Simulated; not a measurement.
Run report: ZrC47, single-point calculation (part 1 of 2)

System: ZrC47 (defect cell, 48 atoms in the cell).
Method: DFT PBE, scalar-relativistic, plane waves, PAW, spin-polarised.

The structure derives from an entry of the Crystallography Open Database.

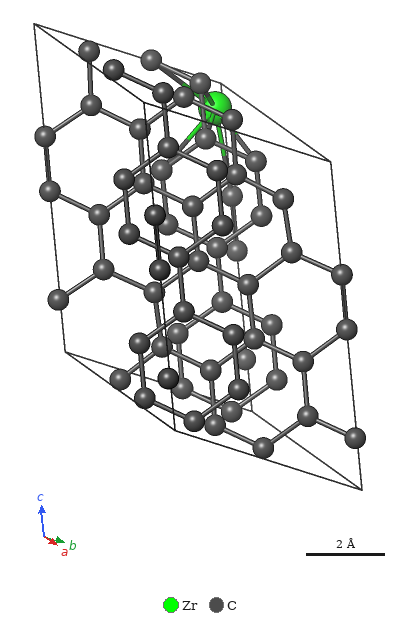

**Figure 1.** The input geometry (ball-and-stick view of the cell of the calculation, seen slightly off an axis). An atom can appear more than once, as a periodic image.

The input:
```yaml
crystal:
  lattice:
    - [3.705, -2.139083, -6.79]
    - [3.705, -2.139083, 6.79]
    - [-7.41, -4.278165, 0.0]
  atoms:
    - { symbol: Zr, position: [0.0919532535, -0.0966911594, -0.0712026921] }
    - { symbol: C, position: [0.4894151, 0.5119919143, -0.0130055361] }
    - { symbol: C, position: [0.6432270278, 0.6730599682, 0.8168472581] }
    - { symbol: C, position: [0.1540660694, 0.1860989319, 0.8218371575] }
    - { symbol: C, position: [0.3173310984, 0.3428906812, 0.6515535146] }
    - { symbol: C, position: [0.8099613876, 0.844429277, 0.6504020161] }
    - { symbol: C, position: [-0.0075845125, 0.0047691654, 0.4884620851] }
    - { symbol: C, position: [0.4832841922, 0.5097253309, 0.4848757993] }
    - { symbol: C, position: [0.6537468028, 0.6805711903, 0.3201312532] }
    - { symbol: C, position: [0.1635544456, 0.1626512363, 0.3198170374] }
    - { symbol: C, position: [0.3242206919, 0.3539503606, 0.1572667274] }
    - { symbol: C, position: [0.8350713044, 0.8333345481, 0.1554840341] }
    - { symbol: C, position: [0.7518874263, 0.250977308, 0.0148290636] }
    - { symbol: C, position: [0.2658920683, 0.736658639, 0.0156571778] }
    - { symbol: C, position: [0.4261253914, 0.9116488714, 0.8479937644] }
    - { symbol: C, position: [0.9194215173, 0.4148962464, 0.8481388863] }
    - { symbol: C, position: [0.0909010797, 0.5771921064, 0.6805245469] }
    - { symbol: C, position: [0.5831168312, 0.0862108999, 0.6815390156] }
    - { symbol: C, position: [0.7503690006, 0.2524133068, 0.5146511965] }
    - { symbol: C, position: [0.2528914645, 0.750202824, 0.5144543579] }
    - { symbol: C, position: [0.4198880664, 0.9170324368, 0.3491269417] }
    - { symbol: C, position: [0.9180758616, 0.4185419925, 0.3482181218] }
    - { symbol: C, position: [0.0863584403, 0.5824125186, 0.1822348649] }
    - { symbol: C, position: [0.5893039569, 0.08191129, 0.1822519935] }
    - { symbol: C, position: [0.1668779927, 0.1953726411, -0.0087276045] }
    - { symbol: C, position: [0.6584732242, 0.6710100801, -0.0129846866] }
    - { symbol: C, position: [0.8008114653, 0.8314379525, 0.8088279084] }
    - { symbol: C, position: [0.3201135015, 0.348487461, 0.8187506273] }
    - { symbol: C, position: [0.4792613422, 0.5090706027, 0.6506932965] }
    - { symbol: C, position: [0.9876033366, 0.0094579922, 0.6549697803] }
    - { symbol: C, position: [0.1561844196, 0.1710498752, 0.4861531131] }
    - { symbol: C, position: [0.6470182141, 0.6788147832, 0.4830502128] }
    - { symbol: C, position: [0.8260396509, 0.841077691, 0.3211860325] }
    - { symbol: C, position: [0.3250550809, 0.3398464882, 0.3208911114] }
    - { symbol: C, position: [0.4888374557, 0.5172855417, 0.1551331573] }
    - { symbol: C, position: [1.0176885394, -0.0203708061, 0.1591405192] }
    - { symbol: C, position: [0.5895223025, 0.0818802342, 0.0150493198] }
    - { symbol: C, position: [0.0898729056, 0.5777859929, 0.0150985279] }
    - { symbol: C, position: [0.2673130927, 0.7355371971, 0.8471620441] }
    - { symbol: C, position: [0.7506673489, 0.2518638194, 0.8482735048] }
    - { symbol: C, position: [0.9194382106, 0.4150945278, 0.6808104639] }
    - { symbol: C, position: [0.4199809958, 0.9170244787, 0.6811183943] }
    - { symbol: C, position: [0.5827917524, 0.0863882659, 0.5147219351] }
    - { symbol: C, position: [0.0864574718, 0.5826111602, 0.5139834938] }
    - { symbol: C, position: [0.2526753659, 0.7502507421, 0.3486839059] }
    - { symbol: C, position: [0.751476667, 0.251662719, 0.3482835621] }
    - { symbol: C, position: [0.9181171298, 0.4185021453, 0.1816626059] }
    - { symbol: C, position: [0.4252347258, 0.9126104655, 0.1825554716] }
magnetization:
  spin_polarized: true
basis:
  ecutwfc: 420
  fft_grid_basis: typed
kpoints:
  mp_grid: { grid: [2, 2, 2] }
hamiltonian:
  xc: pbe
  pseudopotentials: { kind: paw }
scf:
  occupations: { method: gaussian, width: 0.05 }
  n_extra_bands: 18
output:
  forces: true
  stress: false
  eigenvalues: true
  bader: false
  write_density: false
  volumetric_format: npy
  populations: true
  band_densities: [{ e_range: [-0.69, -0.08] }, { e_range: [0.08, 0.69] }]
  dos:
    e_range: [-30, 8]
    de: 0.02
    method: { smearing: { sigma: 0.03, scheme: gaussian } }
    projected: { site_lists: { C: [C], Zr: [Zr] } }
checkpoint:
  read: start.run
  write: ck
  compress: false
  write_wavefunctions: false
  write_every: 100000
```

Run on 4 threads of Intel Xeon (Granite Rapids), 32 GiB of memory available, shared host.

Launch command:
```bash
dft run input.yaml --threads 4 --pin off --max-ram 10240MiB --backend cpu --events-out ev --progress --plain --runs-dir out
```

Output:
```
Warning: checkpoint.read: spin seed differs: saved 4216e2f49712…, current 083a080d8c0e…; the loaded state replaces the seed-built initial guess (but the starting_ns of a DFT+U solve that opens without the state's occupation matrices), so the run may converge into the producing seed's basin, or, where the symmetry group that follows from this deck's starting moments and starting_ns does not hold the saved magnetisation, lose that magnetisation at its first build. Where atoms have moved since the state was saved, this difference can also decide whether moments are moved with them. A self-consistent run of this deck without the state starts from its starting moments and, under a DFT+U term, its starting_ns
scf.n_extra_bands = 18 over 100 filled bands (N_el = 200.0): the run solves 118 bands
Engine: dft, x86_64-unknown-linux-gnu
Pseudopotentials: kind: paw
Pseudopotential: Zr, paw, valence charge 12, recommended cutoff 420 eV (normal), Zr.paw
Pseudopotential: C, paw, valence charge 4, recommended cutoff 420 eV (normal), C.paw
Functional definition: PBE
  parameter kappa = 0.804
  parameter beta = 0.06672455060314922
  exchange = pbe_x(kappa = kappa, mu = beta*pi^2/3)
  correlation = pbe_c(beta = beta)
Crystal: 48 atoms, lattice volume = 430.502 Å³
Basis set: ecut = 420 eV, 8441 PW (Γ), exchange–correlation on 108×108×120 points (8 copies of the dense FFT grid, shifted against one another)
Bands: 118, of which v1, the nominal top of the filled ones, is band 100 counted from 1 (99 counted from 0)
Symmetry: 1 space group operations
Space group: P1 (ITA 1), of the structure as read, at distance tolerance 7.6e-5 Å
k-points: 8
Non-local potential: Zr, projectors of the file, l = 0: 3, l = 1: 2, l = 2: 2, l = 3: 2
Non-local potential: C, projectors of the file, l = 0: 2, l = 1: 2, l = 2: 1
PAW form: soft (Blöchl's): semilocal exchange-correlation on the pseudo side does not see the compensation charge
PAW one-centre angular grid: Zr, 590 points (default); XC on 64 Gauss nodes
PAW one-centre angular grid: C, 110 points (default); XC on 64 Gauss nodes
Initial density: read from a saved state, or passed on in memory by an earlier SCF of this step, an earlier step, the calling program or the single point that the run made first
Stability of the state it starts from, as read at its close in the collinear treatment: not read negative (Ritz values of 1 − χ₀K, real part plus size of imaginary part, from 0.95 to 0.97, by its mixing steps under no symmetry); its run was given moments
Initial wavefunctions: pseudopotential atomic-orbital guess
Functional: x = pbe(κ = 0.804, μ = 0.2195149727645171), c = pbe(β = 0.06672455060314922)
iter 1 solved again at ethr=8.55e-8 eV; its pass at ethr=3.10e-3 eV (dr2=1.71e-4 eV) is discarded
SCF iter   1: F=—  HF=-15971.931942 eV  |F-HF|=—  |Δ(HF+E_count)|=         —  Δρ=7.55e-7 (↑7.37e-7 ↓7.55e-7)  dr2=1.39e-8  dr2_m=5.02e-12  M=-0.000 μB ∫|m|=0.000 μB  β_m=0.30  ethr=8.55e-8  ⟨swp⟩=4.1  Hψ=15204  notcnv=0
eigensolver tolerance schedule: the retry pair's looser diagonalisation over-reported the residual by 12308.40 of it (diagonalisation noise at 0.51 of the residual, at the tolerance the schedule requests for it); recorded, not acted on — ethr = c·dr2/N_el stays at c = 1.0e-1
preconditioner: auto → Resta (q_TF=auto, 2.401 Å⁻¹)  ε∞=5.4  [insulator: Δε(μ)=0.185 eV  Ē_g=11.756 eV  σ=0.050 eV  W_gap=0.99  n_scr=94 (ndim 8)  ℏωp=24.8 eV  f_vac=0.026  D(μ)=0.20/eV (n_scr^D=0)  ε∞_Penn≈5.4]
spin=Collinear: Resta preconditioning applied to the charge; magnetization (m = ρ↑ − ρ↓) channel mixes plain (no charge-response kernel on spin).
SCF iter   2: F=—  HF=-15971.931779 eV  |F-HF|=—  |Δ(HF+E_count)|=   1.62e-4  Δρ=4.94e-7 (↑4.83e-7 ↓4.94e-7)  dr2=6.29e-9  dr2_m=3.51e-12  M=-0.000 μB ∫|m|=0.000 μB  β_m=0.52  ethr=6.95e-12  ⟨swp⟩=11.0  Hψ=8258  notcnv=0
SCF iter   3: F=-15971.931779 eV  HF=-15971.931779 eV  |F-HF|=1.32e-9  |Δ(HF+E_count)|=   4.19e-9  Δρ=2.27e-7 (↑2.27e-7 ↓2.27e-7)  dr2=1.68e-9  dr2_m=1.28e-12  M=-0.000 μB ∫|m|=0.000 μB  ethr=3.15e-12  ⟨swp⟩=1.0  Hψ=4666  notcnv=0
SCF 1 converged in 3 iterations: F = -15971.931779 eV  dr2 = 1.68e-9
  greatest PAW one-centre occupation: 0.996 electrons in one spin orbital (limit 2), on the Zr atom at site 0 (counted from 0), in its partial waves of l = 0
SCF converged after 3 iterations
Magnetization: -0.0000 μB (100.0000 up, 100.0000 down)
Absolute magnetization: 0.0000 μB (∫|ρ↑−ρ↓|, with the PAW one-centre terms)
Spin contamination: 0.0000 ħ² per cell (⟨S²⟩ above its minimum at these occupations)
Per-site moments (μB) at R_I (Å): [(1.1774206627663962e-7, 0.8337475232132618), (9.241036363605367e-8, 0.5796162035601324), (1.3678153859142697e-7, 0.5722741896247174), (1.0040059018972161e-7, 0.5796001906029877), (1.358195715891818e-7, 0.5806762463072577), (1.1154120458289326e-7, 0.5797871826225697), (1.3640008731100088e-7, 0.5865295646885701), (1.0638716390691668e-7, 0.5798229008717125), (1.3713997518510363e-7, 0.5807935630608251), (1.5478645282194809e-7, 0.583229796937121), (1.335832369563653e-7, 0.5722342375725579), (1.6850455904624594e-7, 0.5830455181980609), (3.526405733893758e-8, 0.5856383957483905), (1.8777805485098153e-8, 0.5919660011807097), (2.350286582849317e-9, 0.5891913335894967), (1.2013459732973218e-8, 0.5859750766757963), (-3.364242571893789e-9, 0.5893147750079762), (1.3725699554886377e-8, 0.5859677192131874), (2.941648601934745e-8, 0.5862293604326008), (2.8946504793031406e-8, 0.5849366872006331), (1.1755135994559547e-8, 0.5856901728719874), (7.394377074431818e-9, 0.5860046422896587), (9.71235073723722e-9, 0.5852809087232883), (5.5987915777593475e-9, 0.58626798722602), (-1.3240011922190808e-7, 0.5722342375725579), (-9.224989385693409e-8, 0.5796162035601324), (-1.456734527447512e-7, 0.5722741896247174), (-1.1455543658257595e-7, 0.5829203833639365), (-1.2967763438645698e-7, 0.5806762463072577), (-8.661803304473674e-8, 0.588397566639966), (-1.3184099157374647e-7, 0.5864828693000161), (-1.2272024033333674e-7, 0.5828179128388276), (-1.4669483005271284e-7, 0.586382882031539), (-1.072642076544374e-7, 0.5798229008717125), (-1.1691993437517309e-7, 0.5807935630608251), (-1.3947946640888837e-7, 0.5830455181980609), (-3.192893139862477e-8, 0.5856383957483905), (-2.976366252088623e-8, 0.5891531328458876), (-5.761973173958491e-9, 0.5915801788994917), (-1.6074465495852202e-8, 0.5859750766757963), (-2.6373548280350012e-8, 0.5862293604326008), (-2.5247724574562966e-8, 0.5859677192131874), (-3.2046019068222565e-8, 0.5856901728719874), (-2.2545856812102817e-8, 0.5860046422896587), (-1.2219817201471123e-8, 0.5849366872006331), (-8.387935797956596e-9, 0.58626798722602), (-2.8824722492947595e-8, 0.5852809087232883), (-2.4780484397607085e-8, 0.5890311562656194)]
Free energy (F): -15971.931779 eV
Harris-Foulkes:  -15971.931779 eV  (|F-HF|=1.32e-9)
Internal energy: -15971.931527 eV  (E = F + TS)
E sigma→0 (E₀):  -15971.931653 eV
Entropy (-TS):   -0.000252 eV (-0.005 meV/atom)
Fermi energy:    7.417533 eV
--- Per-component energies (eV) ---
  E_band       = -460.580518
  E_kinetic    = 4620.170081
  E_local      = -7990.395388  (includes V_loc(G=0)·N_el)
  E_nonlocal   = 1364.585839
  E_hartree    = 2468.170802
  E_xc         = -2422.814381
  E_vxc        = -2991.290916  (∫ρ·V_xc dr)
  E_paw        = -7623.191138  (= ΣΔE_a)
  E_vpaw       = -399.992550  (= ΣTr[D̂ρ^β])
  E_aug_tail   = 0.000364  (compensation charges beyond the density's cutoff)
  E_ewald      = -6388.457707
  E_smearing   = -0.000252  (= −TS)
  E_closure    = 0.000000  (closes the sum)
  Σ components = -15971.931779   (vs F -15971.931779, Δ=0.00e0)
```

Run time: the run behind this (48 atoms in its input, 3 SCF iterations) took 53 s of wall time on 4 threads of Intel Xeon 6975P-C (Granite Rapids). The machine was shared, so the time is rough. The program was a development build.
